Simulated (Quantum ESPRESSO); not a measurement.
# HfS2 (P-3m1): functionals and potentials for phonons, part 2 of 2

Aim: how far do the phonons of HfS2 (P-3m1) hang on the functional and the potentials?

Quantum ESPRESSO 7.5; DFT LDA, scalar-relativistic, plane waves, PseudoDojo norm-conserving pseudopotentials.

So far, highest mode moved by the LO-TO term (cm⁻¹): step 7 (the LO-TO splitting (1 0 0)) 300; step 8 (q direction 0×0×1) 327; step 9 (q direction 1×1×1) 320.

## (13) Modes with the sum rule, PBE, PseudoDojo NC

File dynmat.in:

```
 &input
    fildyn='g.dyn',
    asr='crystal',
    fileig='dynmat.eig',
    lperm=.true.,
 /
```

Launch:

```bash
$ dynmat.x -in dynmat.in > dynmat.out
```

The job ended after 0.71 s (1 thread of Intel Xeon at 2.70GHz, shared host).

Numbers from this step:

```
mean static dielectric constant : 27.66
```

Unit eigenvectors of the mass-weighted matrix after the sum rule; no LO-TO term. Modes at Γ, with each element's share of the kinetic energy:

```
mode  frequency (cm⁻¹)  symmetry  Hf %  S %
   1               0.0  acoustic    74   26
   2               0.0  acoustic    74   26
   3               0.0  acoustic    74   26
   4             141.7        Eu    26   74
   5             141.7        Eu    26   74
   6             249.8        Eg     0  100
   7             249.8        Eg     0  100
   8             301.8       A2u    26   74
   9             314.9       A1g     0  100
```

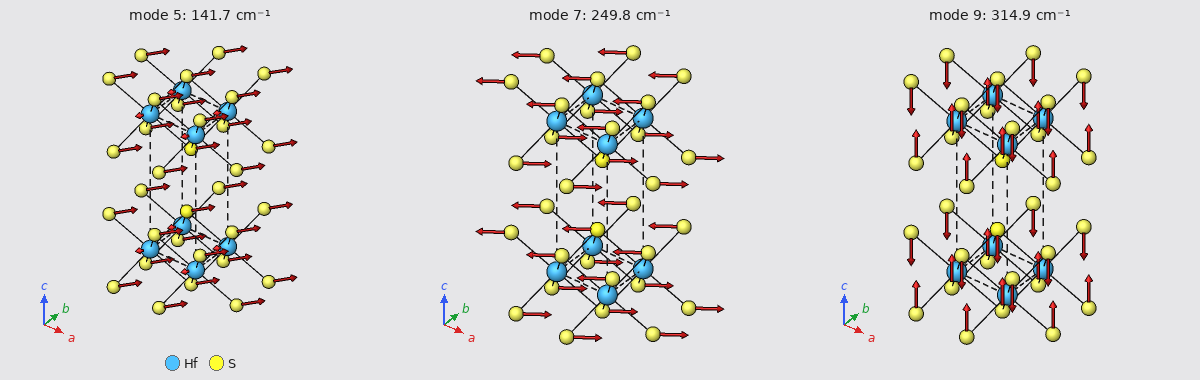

Displacement patterns of modes 5, 7 and 9 at Γ; arrows are exaggerated. Some periodic images of atoms are drawn too.

With PBE and PseudoDojo NC the highest optical mode lies at 315 cm⁻¹, -6.0 % from the first level, in a cell 25.1 % larger.

## (14) Check by a frozen phonon, PBE, PseudoDojo NC

The atoms are moved along one mode, by 0.015 Å at most in any Cartesian component, and the restoring forces give its frequency without the response code: a check of the response kernel of this functional.

File frozen.in:

```
 &control
    calculation='scf',
    prefix='x',
    outdir='./tmp',
    pseudo_dir='./pseudo',
    tprnfor=.true.,
 /
 &system
    ibrav=4,
    celldm(1)=6.89848737,
    celldm(3)=1.83914445,
    nat=3,
    ntyp=2,
    ecutwfc=58.0,
    occupations='fixed',
    nbnd=14,
 /
 &electrons
    conv_thr=1.0d-11,
    mixing_beta=0.7,
    electron_maxstep=100,
 /
ATOMIC_SPECIES
 Hf    178.4900  Hf.upf
 S      32.0600  S.upf
ATOMIC_POSITIONS crystal
 Hf     0.000000000   0.000000000   0.000000000
 S      0.666666667   0.333333333   0.786985404
 S      0.333333333   0.666666667   0.213014596
K_POINTS automatic
 9 9 4 0 0 0
```

Launch:

```bash
$ OMP_NUM_THREADS=1 mpirun -n 4 pw.x -nk 4 -in frozen.in > frozen.out
```

Elapsed: 22 s, on 4 MPI ranks; 86 s of CPU time.

Numbers from this step:

```
gap on the k-mesh              : 1.336 eV
frequency from the forces      : 315.9 cm⁻¹
frequency from linear response : 314.9 cm⁻¹
```

The forces give 315.9 cm⁻¹ against 314.9 cm⁻¹ from linear response after the sum rule.

## (15) A frozen mode, PBE, PseudoDojo NC

Changes to frozen.in since step 14:

```diff
@@ -26,5 +26,5 @@
 ATOMIC_POSITIONS crystal
- Hf     0.000000000   0.000000000   0.000000000
- S      0.666666667   0.333333333   0.786985404
- S      0.333333333   0.666666667   0.213014596
+ Hf    -0.001337393   0.000277475   0.000000000
+ S      0.670389658   0.332561315   0.784751212
+ S      0.337056325   0.665894648   0.215248788
 K_POINTS automatic
```

Wall time 71 s (4 MPI ranks).

Read from the output:

- gap on the k-mesh: 1.297 eV
- frequency from the forces: 142 cm⁻¹
- frequency from linear response: 141.7 cm⁻¹

The forces give 142.0 cm⁻¹ against 141.7 cm⁻¹ from linear response after the sum rule.

## (16) Modes along a direction of q (0 0 1)

File dynmat.in:

```
 &input
    fildyn='g.dyn',
    asr='crystal',
    fileig='dynmat.eig',
    q(1)=0.0,
    q(2)=0.0,
    q(3)=1.0,
 /
```

Launch:

```bash
$ dynmat.x -in dynmat.in > dynmat.out
```

Run time: 0.69 s. Hardware: 1 thread.

Numbers from this step:

```yaml
highest_mode_moved_by_the_lo_to_term: 314.1 cm⁻¹
```

Zone-centre frequencies as printed; negative means imaginary. Modes:

```
mode  frequency (cm⁻¹)
   1                 0
   2                 0
   3                 0
   4             141.7
   5             141.7
   6             249.8
   7             249.8
   8             314.1
   9             314.9
```

The field moves one mode, from 302 to 314 cm⁻¹; the others stay.

## (17) Relaxation, PBEsol, PseudoDojo NC

The potential files change with the level, under the same file names as before.

This step: DFT PBEsol, scalar-relativistic, plane waves, PseudoDojo norm-conserving pseudopotentials (Quantum ESPRESSO 7.5).

File relax.in:

```
 &control
    calculation='vc-relax',
    prefix='x',
    outdir='./tmp',
    pseudo_dir='./pseudo',
    tprnfor=.true.,
    tstress=.true.,
    forc_conv_thr=2.0d-05,
    etot_conv_thr=1.0d-07,
    nstep=40,
 /
 &system
    ibrav=4,
    celldm(1)=6.70757895,
    celldm(3)=1.59890053,
    nat=3,
    ntyp=2,
    ecutwfc=70,
    occupations='fixed',
    nbnd=14,
 /
 &electrons
    conv_thr=1.0d-11,
    mixing_beta=0.7,
    electron_maxstep=100,
 /
 &ions
 /
 &cell
    press_conv_thr=0.2,
 /
ATOMIC_SPECIES
 Hf    178.4900  Hf.upf
 S      32.0600  S.upf
ATOMIC_POSITIONS crystal
 Hf     0.000000000   0.000000000   0.000000000
 S      0.666666667   0.333333333   0.745994855
 S      0.333333333   0.666666667   0.254005145
K_POINTS automatic
 9 9 4 0 0 0
```

Launch:

```bash
$ OMP_NUM_THREADS=1 mpirun -n 4 pw.x -nk 4 -in relax.in > relax.out
```

The job ended after 3.6 min (4 MPI ranks).

Relaxation path:

```
step  energy less that of the first step (eV)  largest force (eV/Å)  pressure (GPa)  volume (Å³)
   1                                   0.0000                0.2593            3.47        61.92
   2                                  -0.0167                0.0359            1.10        63.02
   3                                  -0.0191                0.1277            0.24        63.56
   4                                  -0.0203                0.1419           -0.06        63.87
   5                                  -0.0213                0.1338           -0.17        64.10
   6                                  -0.0226                0.1108           -0.23        64.37
   7                                  -0.0241                0.0707           -0.22        64.73
   8                                  -0.0256                0.0095           -0.14        65.23
   9                                  -0.0264                0.0334           -0.03        65.63
  10                                  -0.0272                0.0550            0.07        65.97
  11                                  -0.0282                0.0503            0.14        66.34
  12                                  -0.0285                0.0207            0.08        66.46
  13                                  -0.0285                0.0042            0.02        66.45
  14                                  -0.0285                0.0002            0.00        66.43
  15                                  -0.0285                0.0000            0.00        66.43
  16                                  -0.0287                0.0001            0.00        66.43
```

```
conventional cell, symmetrised  before  after  change
                         a (Å)   3.549  3.593  +1.2 %
                         b (Å)   3.549  3.593  +1.2 %
                         c (Å)   5.675  5.943  +4.7 %
              volume (Å³/atom)   20.64  22.14  +7.3 %
```

The atoms that moved most (Å, as changes of fractional coordinates times the final cell):

```
atom     dx     dy      dz  length
  S3  0.000  0.000  -0.063   0.063
  S2  0.000  0.000   0.063   0.063
```

The relaxed structure:

```
Hf S
1.0
     3.59263    0.00000    0.00000
    -1.79632    3.11131    0.00000
     0.00000    0.00000    5.94274
Hf S
1 2
Direct
  0.00000 0.00000 0.00000
  0.66667 0.33333 0.75652
  0.33333 0.66667 0.24348
```

Read from the output:

| Property | Result |
| --- | --- |
| volume per atom | 22.14 Å³ |
| pressure | 0 GPa |
| gap on the k-mesh | 0.9934 eV |

The volume changes by +7.3 % from the cell with which this run began.

## (18) Ground state, PBEsol, PseudoDojo NC

File scf.in:

```
 &control
    calculation='scf',
    prefix='x',
    outdir='./tmp',
    pseudo_dir='./pseudo',
    tprnfor=.true.,
    tstress=.true.,
 /
 &system
    ibrav=4,
    celldm(1)=6.78909099,
    celldm(3)=1.65414777,
    nat=3,
    ntyp=2,
    ecutwfc=58.0,
    occupations='fixed',
    nbnd=14,
 /
 &electrons
    conv_thr=1.0d-12,
    mixing_beta=0.7,
    electron_maxstep=100,
 /
ATOMIC_SPECIES
 Hf    178.4900  Hf.upf
 S      32.0600  S.upf
ATOMIC_POSITIONS crystal
 Hf     0.000000000   0.000000000   0.000000000
 S      0.666666667   0.333333333   0.756519776
 S      0.333333333   0.666666667   0.243480224
K_POINTS automatic
 9 9 4 0 0 0
```

Launch:

```bash
$ OMP_NUM_THREADS=1 mpirun -n 4 pw.x -nk 4 -in scf.in > scf.out
```

Run time: 22 s. Hardware: 4 MPI ranks; 87 s of CPU time.

Read from the output:

* pressure: -0.003000 GPa
* gap on the k-mesh: 0.9935 eV

## (19) Zone-centre response, PBEsol, PseudoDojo NC

It starts from a fresh copy of the ground state of step 18.

File ph.in:

```
phonons
 &inputph
    prefix='x',
    outdir='./tmp',
    fildyn='g.dyn',
    tr2_ph=1.0d-18,
    epsil=.true.,
 /
0.000000000000 0.000000000000 0.000000000000
```

Launch:

```bash
$ OMP_NUM_THREADS=1 mpirun -n 4 ph.x -nk 4 -in ph.in > ph.out
```

The job ended after 8 min (4 MPI ranks; 32 min of CPU time).

Read from the output:

```
miss of the charge sum rule                                       : 0.07709 e
largest acoustic frequency at the zone centre before the sum rule : -3.01 cm⁻¹
highest optical zone-centre mode (no LO-TO term)                  : 323.8 cm⁻¹
lowest optical zone-centre mode                                   : 150.4 cm⁻¹
mean high-frequency dielectric constant                           : 9.224
largest Born charge in size (third of the trace)                  : 5.205 e
```

Born charge (rows field, columns displacement), before the sum rule (e), principal values of the symmetric part by kind of site:

```
atom  atoms with these values    low  middle   high   mean
 Hf1                        1   1.86    6.88   6.88   5.21
  S2                        2  -3.48   -3.48  -0.93  -2.63
```

In full for S2:

```
-3.48  0.00  0.00
 0.00 -3.48  0.00
 0.00  0.00 -0.93
```

The acoustic modes at Γ come out as far as 3.0 cm⁻¹ from zero, where they should vanish, a small numerical error; the Born charges miss their sum rule by 0.077 e, too much: mesh or cutoff is short for the field response.

## (20) Modes with the sum rule, PBEsol, PseudoDojo NC

File dynmat.in:

```
 &input
    fildyn='g.dyn',
    asr='crystal',
    fileig='dynmat.eig',
    lperm=.true.,
 /
```

Launch:

```bash
$ dynmat.x -in dynmat.in > dynmat.out
```

Wall time 0.74 s (1 thread).

Read from the output:

* mean static dielectric constant: 31.47

Unit eigenvectors of the mass-weighted matrix after the sum rule; no LO-TO term. The modes at Γ (shares of kinetic energy by element, %):

```
mode  frequency (cm⁻¹)  symmetry  Hf %  S %
   1               0.0  acoustic    74   26
   2               0.0  acoustic    74   26
   3               0.0  acoustic    74   26
   4             150.4        Eu    26   74
   5             150.4        Eu    26   74
   6             257.3        Eg     0  100
   7             257.3        Eg     0  100
   8             305.3       A2u    26   74
   9             323.8       A1g     0  100
```

With PBEsol and PseudoDojo NC the highest optical mode lies at 324 cm⁻¹, -3.3 % from the first level, in a cell 7.3 % larger.

## (21) Check by a frozen phonon, PBEsol, PseudoDojo NC

File frozen.in:

```
 &control
    calculation='scf',
    prefix='x',
    outdir='./tmp',
    pseudo_dir='./pseudo',
    tprnfor=.true.,
 /
 &system
    ibrav=4,
    celldm(1)=6.78909099,
    celldm(3)=1.65414777,
    nat=3,
    ntyp=2,
    ecutwfc=58.0,
    occupations='fixed',
    nbnd=14,
 /
 &electrons
    conv_thr=1.0d-11,
    mixing_beta=0.7,
    electron_maxstep=100,
 /
ATOMIC_SPECIES
 Hf    178.4900  Hf.upf
 S      32.0600  S.upf
ATOMIC_POSITIONS crystal
 Hf     0.000000000   0.000000000   0.000000000
 S      0.666666667   0.333333333   0.759043862
 S      0.333333333   0.666666667   0.240956138
K_POINTS automatic
 9 9 4 0 0 0
```

Launch:

```bash
$ OMP_NUM_THREADS=1 mpirun -n 4 pw.x -nk 4 -in frozen.in > frozen.out
```

The job ended after 25 s (4 MPI ranks; 100 s of CPU time).

This step gave:

```yaml
gap_on_the_k_mesh: 1.026 eV
frequency_from_the_forces: 324.9 cm⁻¹
frequency_from_linear_response: 323.8 cm⁻¹
```

The forces give 324.9 cm⁻¹ against 323.8 cm⁻¹ from linear response after the sum rule.

## (22) Check by a frozen phonon, PBEsol, PseudoDojo NC

Changes to frozen.in since step 21:

```diff
@@ -26,5 +26,5 @@
 ATOMIC_POSITIONS crystal
- Hf     0.000000000   0.000000000   0.000000000
- S      0.666666667   0.333333333   0.759043862
- S      0.333333333   0.666666667   0.240956138
+ Hf     0.000207411  -0.001732127   0.000000000
+ S      0.666089732   0.338154452   0.756519776
+ S      0.332756399   0.671487786   0.243480224
 K_POINTS automatic
```

The job ended after 84 s (4 MPI ranks; 5.6 min of CPU time).

Read from the output:

| Item | Value |
| --- | --- |
| gap on the k-mesh | 0.9978 eV |
| frequency from the forces | 151 cm⁻¹ |
| frequency from linear response | 150.4 cm⁻¹ |

The forces give 151.0 cm⁻¹ against 150.4 cm⁻¹ from linear response after the sum rule.

## (23) Modes along a direction of q (0 0 1)

File dynmat.in:

```
 &input
    fildyn='g.dyn',
    asr='crystal',
    fileig='dynmat.eig',
    q(1)=0.0,
    q(2)=0.0,
    q(3)=1.0,
 /
```

Launch:

```bash
$ dynmat.x -in dynmat.in > dynmat.out
```

It took 0.71 s on 1 thread.

Numbers from this step:

```yaml
highest_mode_moved_by_the_lo_to_term: 321.7 cm⁻¹
```

Zone-centre frequencies as printed; negative means imaginary. Modes:

```
mode  frequency (cm⁻¹)
   1                 0
   2                 0
   3                 0
   4             150.4
   5             150.4
   6             257.3
   7             257.3
   8             321.7
   9             323.8
```

The field moves one mode, from 305 to 322 cm⁻¹; the others stay.

## (24) All levels side by side

Crystal sum rule. Levels:

```
functional                  potentials  ecutwfc (Ry)  k mesh  volume (Å³/atom)  pressure (GPa)  gap (eV)  optical mode 1 (cm⁻¹)  optical mode 2 (cm⁻¹)  optical mode 3 (cm⁻¹)  optical mode 4 (cm⁻¹)  optical mode 5 (cm⁻¹)  optical mode 6 (cm⁻¹)  mean ε∞  CPU time (s)
       LDA  PseudoDojo norm-conserving            58   9x9x4             20.64           -0.01     0.654                  154.7                  154.7                    265                    265                  308.6                  334.8    10.75          1362
       PBE  PseudoDojo norm-conserving            58   9x9x4             25.83            0.01     1.292                  141.7                  141.7                  249.8                  249.8                  301.8                  314.9    7.125          2109
    PBEsol  PseudoDojo norm-conserving            58   9x9x4             22.14               0     0.994                  150.4                  150.4                  257.3                  257.3                  305.3                  323.8    9.224          1997
```

## (25) Results

- space group after relaxation: P-3m1
- volume per atom: 20.6 Å³
- gap on the k-mesh: 0.654 eV
- highest optical zone-centre mode (no LO-TO term): 334.8 cm⁻¹
- lowest optical zone-centre mode: 154.7 cm⁻¹
- highest mode moved by the LO-TO term (probably not converged in the k mesh): 326.9 cm⁻¹
- mean high-frequency dielectric constant (probably not converged in the k mesh): 10.7
- largest Born charge in size (third of the trace) (probably not converged in the k mesh): 5.41 e
- mean static dielectric constant (probably not converged in the k mesh): 34.5
- imaginary optical modes at the zone centre, first level (no q mesh in this session): none
- highest listed optical mode, LDA with PseudoDojo NC: 334.8 cm⁻¹
- highest listed optical mode, PBE with PseudoDojo NC: 314.9 cm⁻¹
- highest listed optical mode, PBEsol with PseudoDojo NC: 323.8 cm⁻¹

In words: Counted from their means, the levels span 22.7 % in volume and 6.1 % in the highest listed mode. Levels with a larger cell give a softer mode. ε∞ runs from 7.125 to 10.75 over the levels. At the LDA level the optical modes of HfS2 (P-3m1) at the zone centre (no LO-TO term) run from 155 to 335 cm⁻¹. Along the directions run, the highest mode that the macroscopic field moves lies at 327 cm⁻¹. Lattice motion raises the mean dielectric constant from 10.75 to 34.52. The Born charges miss their sum rule by 0.099 e, a sign that the k mesh or the cutoff is short for the field response. ε∞, the Born charges and what follows from them are probably not converged in the k mesh. Of the 6 optical modes, 3 are infrared active alone and 3 are Raman active alone; inversion symmetry keeps the two sets apart. These are harmonic frequencies at zero temperature: anharmonic shifts and linewidths and thermal expansion are left out. Spin-orbit coupling is left out, which can matter for the heavy elements here. The structure comes from a database and need not be the phase that is stable at ambient conditions.

Computed beside measured:

```
                                      quantity  measured  LDA PseudoDojo norm-conserving, Quantum ESPRESSO  PBE PseudoDojo norm-conserving, Quantum ESPRESSO  PBEsol PseudoDojo norm-conserving, Quantum ESPRESSO
                        lattice constant a (Å)      3.63                                    3.549 (-2.2 %)                                    3.651 (+0.6 %)                                       3.593 (-1.0 %)
                        lattice constant c (Å)      5.86                                    5.675 (-3.2 %)                                   6.714 (+14.6 %)                                       5.943 (+1.4 %)
             band gap (gap on the k-mesh) (eV)      1.96                                   0.65 (-1.31 eV)                                   1.29 (-0.67 eV)                                      0.99 (-0.97 eV)
     Raman mode, Eg (in-plane) at Gamma (cm⁻¹)     260.8                                      265 (+1.6 %)                                      250 (-4.2 %)                                         257 (-1.3 %)
Raman mode, A1g (out-of-plane) at Gamma (cm⁻¹)     337.4                                      335 (-0.8 %)                                      315 (-6.7 %)                                         324 (-4.0 %)
```

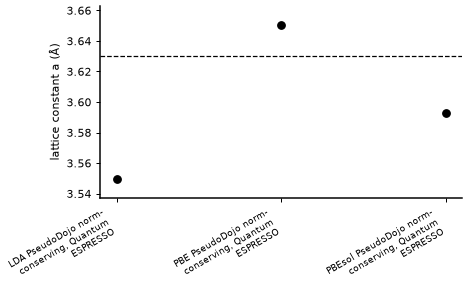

The lattice constant a by level; the dashed line is the measured value.

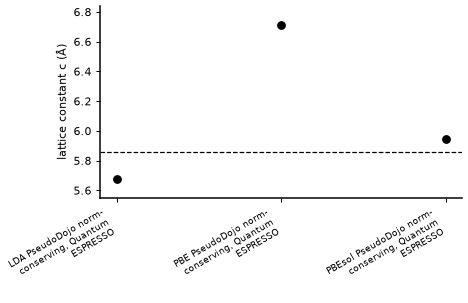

The lattice constant c by level; the dashed line is the measured value.

Measured values from pmc:9565717 (2022), arxiv:2210.12074 (2022) and arxiv:2212.05924 (2022).

Verdict: The lattice constant a is off by -2.2 % at LDA PseudoDojo norm-conserving, Quantum ESPRESSO: a clear miss. Of the levels listed, nearest comes PBE PseudoDojo norm-conserving, Quantum ESPRESSO (+0.6 %). The lattice constant c is off by -3.2 % at LDA PseudoDojo norm-conserving, Quantum ESPRESSO: a clear miss. Of the levels listed, nearest comes PBEsol PseudoDojo norm-conserving, Quantum ESPRESSO (+1.4 %). The band gap is off by -1.31 eV at LDA PseudoDojo norm-conserving, Quantum ESPRESSO. Of the levels listed, nearest comes PBE PseudoDojo norm-conserving, Quantum ESPRESSO (-0.67 eV). Local and semilocal functionals usually give gaps below the measured ones. The computed gap is read on a k-mesh, which can miss the band edges. Spin-orbit coupling, left out here, can change the gap with such heavy elements. Zero-point and thermal motion shift the measured gap. The Raman mode is off by +1.6 % at LDA PseudoDojo norm-conserving, Quantum ESPRESSO: good agreement. The Raman mode is off by -0.8 % at LDA PseudoDojo norm-conserving, Quantum ESPRESSO: good agreement. The grades are ours: good and fair within 0.7 and 1.5 % for the lattice constant a, 0.8 and 2 % for the lattice constant c and 3 and 7 % for the Raman mode. For lattice constants and Raman mode the calculation has a static lattice, without zero-point motion or thermal expansion (measured at up to 300 K). Limits of convergence are named above.

[Host names and launcher messages were left out of these logs when they were recorded.]

[Logs are printed without paths, hosts, clocks, repeated set-up lines and the standing remarks that a program may print on its own settings, such as how far it seeks lower states.]

[Hosts, paths, dates, database ids (printed as entryN), source tags and the programs' standing remarks are cut or masked in the printed files.]
